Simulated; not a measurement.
Consider BaHfO3, space group P4mm.

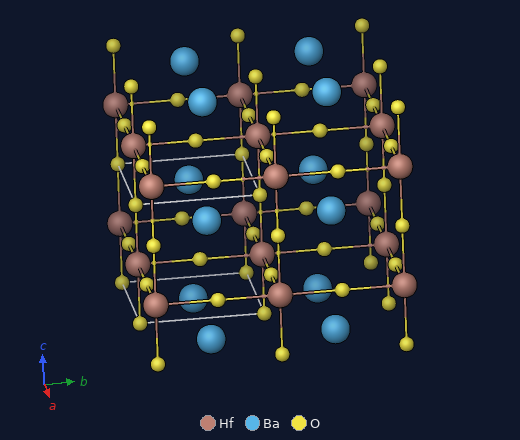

The structure (hafnium pink, barium blue, oxygen yellow). 2×2×2 cells are drawn. Some periodic images of atoms are drawn too.

```
Hf Ba O
1.0
     4.16957    0.00000    0.00000
     0.00000    4.16957    0.00000
     0.00000    0.00000    4.17038
Hf Ba O
1 1 3
Direct
  0.00000 0.00000 0.49788
  0.50000 0.50000 0.99642
  0.00000 0.00000 0.99794
  0.50000 0.00000 0.49889
  0.00000 0.50000 0.49889
```

Level of theory: DFT, PBEsol, plane-wave PAW, default files, scalar-relativistic, ground state. Settings: cutoff 420 eV, 6×6×6 k-mesh, Fermi-Dirac occupations, smearing width 0.05 eV, k spacing 0.28 Å⁻¹, paw, PAW set soft 2.

What does the calculation give for the electronic bands?

The 54 valence electrons fill 27 bands exactly, which allows a gap. The path shows an indirect gap of 3.57 eV (valence top at A, conduction bottom at Γ). The least direct gap is 3.66 eV.

Electronic bands along the path, in eV, zero at the Fermi level; v1 is the highest filled band, c1 the lowest empty one:

```csv
point,v4,v3,v2,v1,c1,c2,c3,c4
Γ,-2.79,-1.91,-1.91,-1.91,1.75,1.75,1.75,2.87
X,-3.55,-3.46,-2.22,-2.22,2.22,4.54,4.54,4.71
M,-2.74,-2.69,-2.69,-1.86,4.47,4.47,4.83,5.16
Γ,-2.79,-1.91,-1.91,-1.91,1.75,1.75,1.75,2.87
Z,-3.55,-3.46,-2.22,-2.22,2.22,4.54,4.54,4.71
R,-2.74,-2.69,-2.69,-1.86,4.46,4.47,4.83,5.15
A,-4.30,-1.81,-1.81,-1.81,4.26,4.26,4.26,6.02
Z,-3.55,-3.46,-2.22,-2.22,2.22,4.54,4.54,4.71
jump to X,-3.55,-3.46,-2.22,-2.22,2.22,4.54,4.54,4.71
R,-2.74,-2.69,-2.69,-1.86,4.46,4.47,4.83,5.15
jump to M,-2.74,-2.69,-2.69,-1.86,4.47,4.47,4.83,5.16
A,-4.30,-1.81,-1.81,-1.81,4.26,4.26,4.26,6.02
```

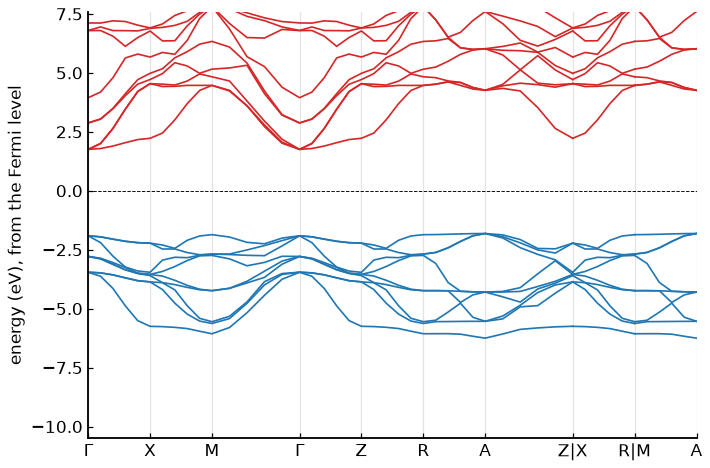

Electronic bands along the path; lines of filled and empty bands in two colours.

Cost of the run (SCF and bands, PBEsol, BaHfO3, 5 atoms, k-mesh 6×6×6, cutoff 420 eV): 17 s of wall time on 4 threads of AMD EPYC (Zen 3), shared host.

[Logs are printed without paths, hosts, clocks, repeated set-up lines and the standing remarks that a program may print on its own settings, such as how far it seeks lower states.]

[Hosts, paths, dates, database ids (printed as entryN), source tags and the programs' standing remarks are cut or masked in the printed files.]
